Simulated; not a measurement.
## MnAu: parallel and opposed starts

Does MnAu prefer parallel or opposed moments?

Program: an electronic-structure code. Level of theory: r²SCAN; plane-wave spin-polarised DFT, collinear, default PAW files, self-consistent single point. Results are calculated unless marked as measured.

In doubt: warnings of the run leave room for a lower electronic state (step 3), so energies may not be the lowest and differences between runs may mislead.

## 1. The structure

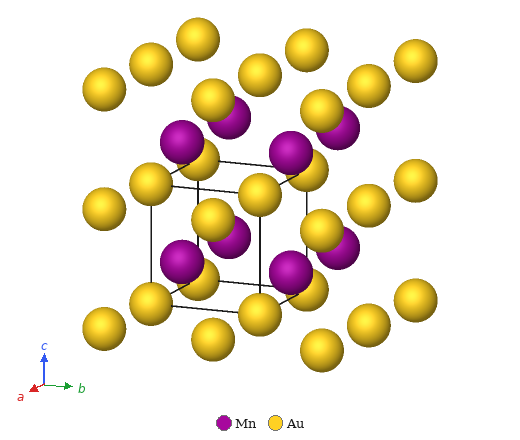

The cell as given, slightly off an axis (manganese purple, gold yellow). 2×2×2 cells are drawn. Some periodic images of atoms are drawn too.

## 2. Run 1 (ferro +)

The first start has every moment pointing the same way.

Contents of input.yaml:

```yaml
crystal:
  lattice:
    - [3.188725, 0.0, 0.0]
    - [0.0, 3.188725, 0.0]
    - [0.0, 0.0, 3.309863]
  atoms:
    - { symbol: Mn, position: [0.5, 0.5, 0.5], spin: 3.5 }
    - { symbol: Au, position: [0.0, 0.0, 0.0] }
magnetization:
  spin_polarized: true
kpoints:
  mp_grid: { grid: [10, 10, 10] }
hamiltonian:
  xc: r2scan
scf:
  occupations: { method: fermi_dirac, width: 0.1 }
checkpoint:
  write: ground.run
  compress: false
  write_wavefunctions: false
  write_every: 100000
```

On the command line:

```
> dft run input.yaml --threads 2 --pin off --max-ram 5120MiB --backend cpu --events-out ev --progress --plain --runs-dir out
```

Numbers of over 12 decimals in the logs are rounded to 6 here.

The log of the run:

```text
Engine: dft, aarch64-unknown-linux-gnu
Pseudopotentials: kind: paw
Pseudopotential: Mn, paw, valence charge 15, recommended cutoff 500 eV (meta_gga), Mn.paw
Pseudopotential: Au, paw, valence charge 19, recommended cutoff 500 eV (meta_gga), Au.paw
Functional definition: r2SCAN
  parameter k0 = 0.174
  parameter k1 = 0.065
  parameter a1 = 4.9479
  exchange = r2scan_x(k0 = k0, k1 = k1, a1 = a1)
  correlation = r2scan_c
Crystal: 2 atoms, lattice volume = 33.655 Å³
Basis set: ecut = 500 eV, 857 PW (Γ), exchange–correlation on 96×96×100 points (64 copies of the dense FFT grid, shifted against one another)
Bands: 23, of which v1, the nominal top of the filled ones, is band 17 counted from 1 (16 counted from 0)
Symmetry: 16 space group operations
Space group: P4/mmm (ITA 123), of the structure as read, at distance tolerance 3.2e-5 Å
Magnetic group: BNS 123.339 (UNI 999), of the structure as read, at distance tolerance 3.2e-5 Å
k-points: 126 of 1000
Non-local potential: Mn, projectors of the file, l = 0: 3, l = 1: 2, l = 2: 3, l = 3: 1
Non-local potential: Au, projectors of the file, l = 0: 3, l = 1: 2, l = 2: 2, l = 3: 1
PAW form: soft (Blöchl's): semilocal exchange-correlation on the pseudo side does not see the compensation charge
PAW frozen core: Mn, regenerated for the run's functional (the file was generated under x = pbe(κ = 0.804, μ = 0.219515), c = pbe(β = 0.066725))
PAW frozen core: Au, regenerated for the run's functional (the file was generated under x = pbe(κ = 0.804, μ = 0.219515), c = pbe(β = 0.066725))
PAW one-centre angular grid: Mn, 590 points (default); XC on 160 Gauss nodes
PAW one-centre angular grid: Au, 590 points (default); XC on 160 Gauss nodes
Initial density: superposition of atomic densities (chi_scale 0.1, normalization cell, long waves kept (reshape's long-wave potential 0.00 eV rms))
Starting moments: Σ|m| = 3.5 μB on 1 of 2 sites
Initial wavefunctions: pseudopotential atomic-orbital guess
Functional: x = r2scan, c = r2scan; τ floored in thin density (d = 2e-4 eV/Å³)
SCF iter   1: F=—  HF=-17071.615916 eV  |F-HF|=—  |Δ(HF+E_count)|=         —  Δρ=1.69e-1 (↑1.69e-1 ↓1.43e-1)  dr2=4.48e1  dr2_τ=3.25e-1  dr2_m=3.97e-1  M=3.802 μB ∫|m|=3.850 μB  β_m=1.00  ethr=3.10e-3  ⟨swp⟩=4.2  Hψ=21005  notcnv=0
Mixer restart at iter 1: flushing history
preconditioner: auto → none  [metal: Δε(μ)=0.001 eV  Ē_g=8.115 eV  σ=0.100 eV  W_gap=0.00  n_scr=6 (ndim 8)  ℏωp=27.2 eV  f_vac=0.000  D(μ)=3.67/eV (n_scr^D=56)  sad-step TF]
SCF iter   2: F=—  HF=-17068.436618 eV  |F-HF|=—  |Δ(HF+E_count)|=    3.18e0  Δρ=6.30e-2 (↑6.30e-2 ↓4.63e-2)  dr2=6.94e0  dr2_τ=1.01e-1  dr2_m=4.16e-2  M=3.937 μB ∫|m|=4.091 μB  β_m=1.00  ethr=3.10e-3  ⟨swp⟩=3.1  Hψ=14447  notcnv=0  defer=16  κ⁻¹=1.0e0(r=1)
SCF iter   3: F=—  HF=-17067.603802 eV  |F-HF|=—  |Δ(HF+E_count)|=   8.33e-1  Δρ=1.71e-2 (↑1.71e-2 ↓1.37e-2)  dr2=3.21e-1  dr2_τ=3.12e-3  dr2_m=2.47e-3  M=4.054 μB ∫|m|=4.277 μB  β_m=1.00  ethr=3.10e-3  ⟨swp⟩=3.1  Hψ=11765  notcnv=0  defer=25  κ⁻¹=2.1e-2(r=2)
SCF iter   4: F=—  HF=-17067.721081 eV  |F-HF|=—  |Δ(HF+E_count)|=   1.17e-1  Δρ=1.33e-2 (↑8.99e-3 ↓1.33e-2)  dr2=5.20e-2  dr2_τ=2.57e-3  dr2_m=8.96e-3  M=4.159 μB ∫|m|=4.385 μB  β_m=1.00  ethr=9.45e-4  ⟨swp⟩=2.2  Hψ=10079  notcnv=0  defer=24  κ⁻¹=2.4e-3(r=3)
SCF iter   5: F=—  HF=-17067.965512 eV  |F-HF|=—  |Δ(HF+E_count)|=         —  Δρ=1.18e-2 (↑5.63e-3 ↓1.18e-2)  dr2=2.27e-2  dr2_τ=9.31e-4  dr2_m=1.74e-2  M=4.289 μB ∫|m|=4.521 μB  β_m=1.00  ethr=1.53e-4  ⟨swp⟩=2.0  Hψ=11759  notcnv=0  defer=24
Mixer restart at iter 5: flushing history
SCF iter   6: F=—  HF=-17067.998898 eV  |F-HF|=—  |Δ(HF+E_count)|=   3.34e-2  Δρ=3.82e-3 (↑1.89e-3 ↓3.82e-3)  dr2=3.36e-3  dr2_τ=1.75e-4  dr2_m=9.60e-4  M=4.305 μB ∫|m|=4.541 μB  β_m=1.00  ethr=6.67e-5  ⟨swp⟩=2.5  Hψ=10448  notcnv=0  defer=24  κ⁻¹=1.0e0(r=1)
SCF iter   7: F=—  HF=-17068.045158 eV  |F-HF|=—  |Δ(HF+E_count)|=   4.63e-2  Δρ=2.19e-3 (↑1.35e-3 ↓2.19e-3)  dr2=2.57e-3  dr2_τ=4.61e-5  dr2_m=1.09e-4  M=4.317 μB ∫|m|=4.555 μB  β_m=1.00  ethr=9.87e-6  ⟨swp⟩=2.0  Hψ=11732  notcnv=0  defer=22  κ⁻¹=3.5e-2(r=2)
SCF iter   8: F=—  HF=-17068.062722 eV  |F-HF|=—  |Δ(HF+E_count)|=   1.76e-2  Δρ=1.68e-3 (↑9.94e-4 ↓1.68e-3)  dr2=1.67e-3  dr2_τ=2.24e-5  dr2_m=7.50e-5  M=4.322 μB ∫|m|=4.561 μB  β_m=1.00  ethr=7.56e-6  ⟨swp⟩=2.0  Hψ=8755  notcnv=0  defer=22  κ⁻¹=3.1e-3(r=3)
SCF iter   9: F=—  HF=-17068.087803 eV  |F-HF|=—  |Δ(HF+E_count)|=   2.51e-2  Δρ=5.32e-4 (↑4.13e-4 ↓5.32e-4)  dr2=3.54e-4  dr2_τ=2.41e-6  dr2_m=2.71e-6  M=4.337 μB ∫|m|=4.575 μB  β_m=1.00  ethr=4.92e-6  ⟨swp⟩=2.0  Hψ=11454  notcnv=0  defer=22  κ⁻¹=5.4e-4(r=4)
SCF iter  10: F=—  HF=-17068.090517 eV  |F-HF|=—  |Δ(HF+E_count)|=   2.71e-3  Δρ=1.30e-4 (↑7.65e-5 ↓1.30e-4)  dr2=8.53e-6  dr2_τ=1.46e-7  dr2_m=1.02e-6  M=4.343 μB ∫|m|=4.581 μB  β_m=1.00  ethr=1.04e-6  ⟨swp⟩=2.0  Hψ=10335  notcnv=0  defer=22  κ⁻¹=7.8e-5(r=5)
SCF iter  11: F=—  HF=-17068.090513 eV  |F-HF|=—  |Δ(HF+E_count)|=   3.92e-6  Δρ=6.40e-5 (↑5.51e-5 ↓6.40e-5)  dr2=3.88e-6  dr2_τ=3.41e-8  dr2_m=2.05e-8  M=4.344 μB ∫|m|=4.582 μB  β_m=1.00  ethr=2.51e-8  ⟨swp⟩=2.0  Hψ=9858  notcnv=0  defer=22  κ⁻¹=1.0e-5(r=6)
SCF iter  12: F=—  HF=-17068.090532 eV  |F-HF|=—  |Δ(HF+E_count)|=   1.84e-5  Δρ=3.19e-5 (↑2.23e-5 ↓3.19e-5)  dr2=6.38e-7  dr2_τ=9.38e-9  dr2_m=3.54e-8  M=4.343 μB ∫|m|=4.581 μB  β_m=1.00  ethr=1.14e-8  ⟨swp⟩=2.0  Hψ=10215  notcnv=0  defer=22  κ⁻¹=6.8e-6(r=7)
SCF iter  13: F=—  HF=-17068.090537 eV  |F-HF|=—  |Δ(HF+E_count)|=   5.48e-6  Δρ=8.20e-6 (↑8.20e-6 ↓5.30e-6)  dr2=2.72e-8  dr2_τ=6.56e-10  dr2_m=2.13e-9  M=4.344 μB ∫|m|=4.582 μB  β_m=1.00  ethr=1.88e-9  ⟨swp⟩=2.0  Hψ=9980  notcnv=0  defer=22  κ⁻¹=4.8e-7(r=8)
SCF iter  14: F=—  HF=-17068.090537 eV  |F-HF|=—  |Δ(HF+E_count)|=   2.15e-8  Δρ=3.65e-6 (↑3.65e-6 ↓3.03e-6)  dr2=5.00e-9  dr2_τ=2.52e-10  dr2_m=2.28e-10  M=4.344 μB ∫|m|=4.582 μB  β_m=1.00  ethr=8.01e-11  ⟨swp⟩=2.1  Hψ=9099  notcnv=0  defer=22  κ⁻¹=3.6e-6(r=8)
SCF iter  15: F=—  HF=-17068.090537 eV  |F-HF|=—  |Δ(HF+E_count)|=   1.55e-7  Δρ=1.32e-6 (↑1.32e-6 ↓1.15e-6)  dr2=5.11e-10  dr2_τ=2.44e-11  dr2_m=7.64e-11  M=4.344 μB ∫|m|=4.582 μB  β_m=1.00  ethr=1.47e-11  ⟨swp⟩=2.0  Hψ=10207  notcnv=0  defer=22  κ⁻¹=4.5e-7(r=8)
SCF iter  16: F=-17068.090537 eV  HF=-17068.090537 eV  |F-HF|=1.12e-9  |Δ(HF+E_count)|=   9.77e-9  Δρ=5.50e-7 (↑5.50e-7 ↓4.11e-7)  dr2=1.61e-10  dr2_τ=3.12e-12  dr2_m=6.80e-12  M=4.344 μB ∫|m|=4.582 μB  ethr=1.50e-12  ⟨swp⟩=1.6  Hψ=17319  notcnv=0
SCF 1 converged in 16 iterations: F = -17068.090537 eV  dr2 = 1.61e-10
  greatest PAW one-centre occupation: 1.004 electrons in one spin orbital (limit 2), on the Mn atom at site 0 (counted from 0), in its partial waves of l = 1
this state was not tested for a lower state beside it, because the mixer in use, unlike msr1, does not test its closes by its own steps (another_mixer; see scf.mixing.algorithm and scf.lower_state_search)
SCF converged after 16 iterations
Magnetization: 4.3436 μB (19.1718 up, 14.8282 down)
Absolute magnetization: 4.5833 μB (∫|ρ↑−ρ↓|, with the PAW one-centre terms)
Spin contamination: 0.1713 ħ² per cell (⟨S²⟩ above its minimum at these occupations)
Per-site moments (μB) at R_I (Å): [(4.221501, 1.153731), (0.074033, 1.153731)]
Free energy (F): -17068.090537 eV
Harris-Foulkes:  -17068.090537 eV  (|F-HF|=1.12e-9)
Internal energy: -17068.064067 eV  (E = F + TS)
E sigma→0 (E₀):  -17068.077302 eV
Entropy (-TS):   -0.026470 eV (-13.235 meV/atom)
Fermi energy:    17.130068 eV
--- Per-component energies (eV) ---
  E_band       = -533.988583
  E_kinetic    = 903.252324
  E_local      = -3763.189256  (includes V_loc(G=0)·N_el)
  E_nonlocal   = 325.786752
  E_hartree    = 1565.837350
  E_xc         = -326.017988
  E_vxc        = -466.424217  (∫ρ·V_xc dr)
  E_paw        = -11046.328888  (= ΣΔE_a)
  E_vpaw       = -697.557199  (= ΣTr[D̂ρ^β])
  E_aug_tail   = 0.000694  (compensation charges beyond the density's cutoff)
  E_vtau       = 32.467208  (kinetic-family band-sum trace: ∫τ·v_τ [+ j·A + Jᵃ·Aᵃ] dr)
  E_ewald      = -4726.945689
  E_core_change = -0.459367  (= ΣΔE_core)
  E_smearing   = -0.026470  (= −TS)
  E_closure    = 0.000000  (closes the sum)
  Σ components = -17068.090537   (vs F -17068.090537, Δ=0.00e0)
```

Run time: 34 s. Hardware: 2 threads of Arm Neoverse N1, shared host; peak memory 0.61 GiB; 66 s of CPU time.

Reading the cycles: dr2 is the Hartree energy of the density residual (eV), the measure of convergence; HF is the Harris–Foulkes estimate of the energy, which meets the free energy F at convergence.

Site moment by atom:

| atom | site moment (μB) |
| --- | --- |
| Mn1 | 4.22 |
| Au2 | 0.07 |

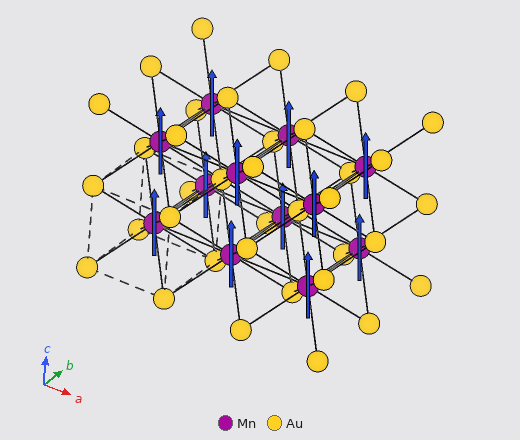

Site moment as arrows, the longest 4.22 μB. Up and down stand for the sign. Arrows give size and sign along the axis of quantisation, drawn up and down the page. 3×2×2 cells are drawn. Some periodic images of atoms are drawn too.

The run ends ferromagnetic, with moments up to 4.22 μB.

## 3. Order 2, typed as antiferro q=(0,1/2,1/2) +−

Wavevectors q are in fractions of the reciprocal vectors of the first cell as typed.

Now an order with opposed moments, at the same cutoff and smearing.

The cell is doubled to 4 atoms to hold this order.

input.yaml, the sections that differ from step 2:

```yaml
crystal:
  lattice:
    - [3.188725, 0.0, 0.0]
    - [0.0, 6.37745, 0.0]
    - [0.0, 3.188725, 3.309863]
  atoms:
    - { symbol: Mn, position: [0.5, 0.0, 0.5], spin: 3.5 }
    - { symbol: Mn, position: [0.5, 0.5, 0.5], spin: -3.5 }
    - { symbol: Au, position: [0.0, 0.0, 0.0] }
    - { symbol: Au, position: [0.0, 0.5, 0.0] }
kpoints:
  mp_grid: { grid: [10, 5, 10] }
# magnetization, hamiltonian, scf, checkpoint: as in step 2
```

The log of the run:

```text
[...]
Crystal: 4 atoms, lattice volume = 67.309 Å³
Basis set: ecut = 500 eV, 1713 PW (Γ), exchange–correlation on 96×192×144 points (64 copies of the dense FFT grid, shifted against one another)
Bands: 45, of which v1, the nominal top of the filled ones, is band 34 counted from 1 (33 counted from 0)
Symmetry: 8 space group operations
[...]
k-points: 108 of 500
[...]
Starting moments: Σ|m| = 7 μB on 2 of 4 sites
Starting magnetic order: antiferromagnet; a translation exchanges its spin sublattices: spin-degenerate at every k-point
[...]
SCF iter   1: F=—  HF=-34143.132220 eV  |F-HF|=—  |Δ(HF+E_count)|=         —  Δρ=1.56e-1 (↑1.56e-1 ↓1.56e-1)  dr2=8.96e1  dr2_τ=6.40e-1  dr2_m=7.21e-1  M=0.000 μB ∫|m|=7.270 μB  β_m=0.30  ethr=3.10e-3  ⟨swp⟩=5.1  Hψ=15960  notcnv=0  defer=55
[...]
spin=Collinear: Kerker preconditioning applied to the charge; magnetization (m = ρ↑ − ρ↓) channel mixes plain (no charge-response kernel on spin).
SCF iter   2: F=—  HF=-34136.958940 eV  |F-HF|=—  |Δ(HF+E_count)|=    6.17e0  Δρ=6.21e-2 (↑6.21e-2 ↓6.21e-2)  dr2=1.37e1  dr2_τ=2.03e-1  dr2_m=6.03e-1  M=0.000 μB ∫|m|=7.859 μB  β_m=0.30  ethr=3.10e-3  ⟨swp⟩=3.1  Hψ=11176  notcnv=0  defer=132  κ⁻¹=1.0e0(r=1)
[...]
SCF iter  18: F=-34135.969545 eV  HF=-34135.969545 eV  |F-HF|=2.18e-9  |Δ(HF+E_count)|=   2.28e-9  Δρ=1.56e-6 (↑1.56e-6 ↓1.56e-6)  dr2=5.14e-9  dr2_τ=2.42e-11  dr2_m=1.33e-10  M=0.000 μB ∫|m|=8.989 μB  ethr=4.02e-12  ⟨swp⟩=1.9  Hψ=13826  notcnv=0
SCF 1 converged in 18 iterations: F = -34135.969545 eV  dr2 = 5.14e-9
[...]
WARN: an SCF from ferromagnetic starting moments (-4.26, -4.26, 0.00, 0.00 Bohr magnetons, atom by atom) was not made, by what the run has read of turns of its moments that order reads lower: the deck asks for what bars it, or types moments that do (magnetization.spin_polarized, in the input reference, names some of the keys), or the run goes by scf.lower_state_search: light, the default, which as a rule tries one only behind a close that has lost an order of both signs, or on which an open d or half-filled 4f shell of a PAW file has lost a moment that was set nearer to Hund's than to what is left; [rest of the remark cut]
[...]
SCF converged after 18 iterations
Magnetization: 0.0000 μB (34.0000 up, 34.0000 down)
Absolute magnetization: 8.9891 μB (∫|ρ↑−ρ↓|, with the PAW one-centre terms)
[...]
Per-site moments (μB) at R_I (Å): [(4.270493, 1.153731), (-4.270493, 1.153731), (-3.4441374068978586e-17, 1.153731), (3.4441374068978586e-17, 1.153731)]
Free energy (F): -34135.969545 eV
[...]
Internal energy: -34135.895833 eV  (E = F + TS)
E sigma→0 (E₀):  -34135.932689 eV
Entropy (-TS):   -0.073713 eV (-18.428 meV/atom)
Fermi energy:    17.235774 eV
[...]
```

The job ended after 78 s (2 threads; peak memory 1 GiB; 2.5 min of CPU time).

Site moment by atom:

| atom | site moment (μB) |
| --- | --- |
| Mn1 | 4.27 |
| Mn2 | -4.27 |
| Au3 | 0.00 |
| Au4 | 0.00 |

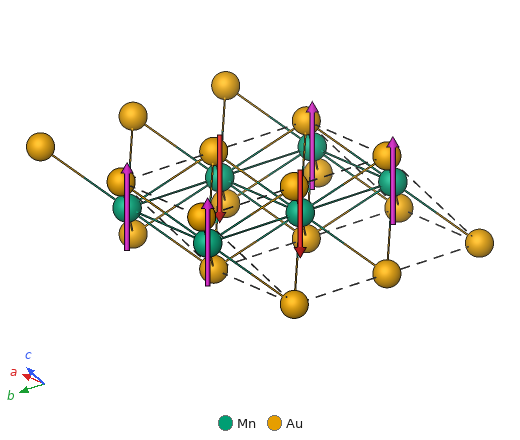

Site moment as arrows, the longest 4.27 μB. Up and down stand for the sign. Arrows give size and sign along the axis of quantisation, drawn up and down the page. The two directions have two colours. 2×1×1 cells are drawn. Some periodic images of atoms are drawn too.

The run ends antiferromagnetic, with moments up to 4.27 μB, 52.9 meV an atom above the first run in free energy.

## 4. Order 3, typed as antiferro q=(1/2,1/2,1/2) +−

A self-consistent run from these starting moments shows which magnetic state they lead to.

This order needs a doubled cell of 4 atoms.

This run holds the same structure in another cell (a 3.189 → 6.377 Å, b 6.377 → 4.510 Å, α 46.1 → 60.6°, β 90.0 → 46.1°, γ 90.0 → 45.0°).

input.yaml, the sections that differ from step 3:

```yaml
crystal:
  lattice:
    - [6.37745, 0.0, 0.0]
    - [3.188725, 3.188725, 0.0]
    - [3.188725, 0.0, 3.309863]
  atoms:
    - { symbol: Mn, position: [0.75, 0.5, 0.5], spin: 3.5 }
    - { symbol: Mn, position: [0.25, 0.5, 0.5], spin: -3.5 }
    - { symbol: Au, position: [0.0, 0.0, 0.0] }
    - { symbol: Au, position: [0.5, 0.0, 0.0] }
kpoints:
  mp_grid: { grid: [5, 10, 10] }
# magnetization, hamiltonian, scf, checkpoint: as in step 3
```

The log of the run:

```text
[...]
Crystal: 4 atoms, lattice volume = 67.309 Å³
Basis set: ecut = 500 eV, 1721 PW (Γ), exchange–correlation on 192×144×144 points (64 copies of the dense FFT grid, shifted against one another)
Bands: 45, of which v1, the nominal top of the filled ones, is band 34 counted from 1 (33 counted from 0)
Symmetry: 16 space group operations
[...]
k-points: 63 of 500
[...]
Absolute magnetization: 9.0623 μB (∫|ρ↑−ρ↓|, with the PAW one-centre terms)
[...]
Per-site moments (μB) at R_I (Å): [(4.256508, 1.153731), (-4.256508, 1.153731), (-1.8559414597573327e-16, 1.153731), (1.855941459757333e-16, 1.153731)]
Free energy (F): -34136.321915 eV
[...]
Internal energy: -34136.262889 eV  (E = F + TS)
E sigma→0 (E₀):  -34136.292402 eV
Entropy (-TS):   -0.059026 eV (-14.757 meV/atom)
Fermi energy:    17.094398 eV
[...]
[key lines of the parts left out:]
SCF converged after 18 iterations
Magnetization: 0.0000 μB (34.0000 up, 34.0000 down)
```

The job ended after 54 s (2 threads; peak memory 0.93 GiB; 1.8 min of CPU time).

Site moment by atom:

| atom | site moment (μB) |
| --- | --- |
| Mn1 | 4.26 |
| Mn2 | -4.26 |
| Au3 | 0.00 |
| Au4 | 0.00 |

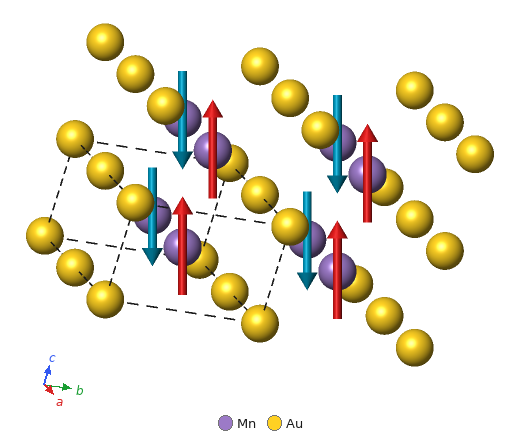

Site moment as arrows, the longest 4.26 μB. Up and down stand for the sign. Arrows give size and sign along the axis of quantisation, drawn up and down the page. The two directions have two colours. 1×2×2 cells are drawn. Some periodic images of atoms are drawn too.

The run ends antiferromagnetic, with moments up to 4.26 μB, 35.2 meV an atom below the first run in free energy.

(Continued in part 2 of 2.)

[Logs and program files are shortened in this print: banners, set-up blocks, solver, clock and traceback lines can be left out without a mark of their own.]

[Logs are printed without paths, hosts, clocks, repeated set-up lines and the standing remarks that a program may print on its own settings, such as how far it seeks lower states.]

[Hosts, paths, dates, database ids (printed as entryN), source tags and the programs' standing remarks are cut or masked in the printed files.]

[Where a cell is said to come from a database of computed structures, the database is the Materials Project.]
